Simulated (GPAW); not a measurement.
# Local fields in the response of LiBr

LiBr in the cubic space group Fm3̄m; a = 5.501 Å. The run used LDA in GPAW, in the random-phase approximation with local fields, on a mesh of 16 × 16 × 16 k-points, with Lorentzian lines of 0.20 eV full width, widened afterwards by a Gaussian of 0.30 eV to dampen the ripples of the k-mesh.

An outer field makes the electrons answer unevenly within the cell, and that unevenness acts back on them. Leaving it out gives the dashed curve.

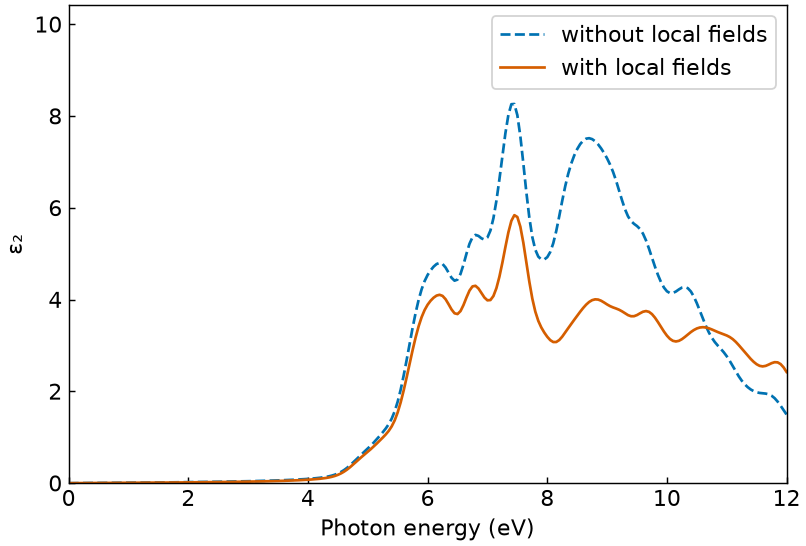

Local fields take the electrons' dielectric constant ε∞ from 3.85 to 3.27, a change of −15.2 %. Over the range shown they shrink the area under ε₂ by 25 %. The tallest peak of ε₂ stays near 7.4 eV while its height goes from 8.26 to 5.84.

Weak waves in the curves can still stem from the k-mesh. No excitons are included, and in a crystal with so wide a gap they dominate the measured onset. The gap of LDA is as a rule too small: direct transitions that show just above it here may need more energy in the real crystal.

Values given without a source come from calculations.

Wall times in the study that this comes from, which may hold more runs than are used here (GPAW, LDA, LiBr, 2 atoms, cutoff 450 eV), all on 1 thread of Arm Neoverse V1, shared host:

| run | k-mesh | local-field cutoff | wall time |
| --- | --- | --- | --- |
| SCF | 7×7×7 | – | 2.9 s |
| states at fixed density | 16×16×16 | – | 55 s |
| dielectric function | 16×16×16 | 50 eV | 7.8 s |

Each time is that of one step. Some steps read the files of earlier runs, which need not all be listed here.
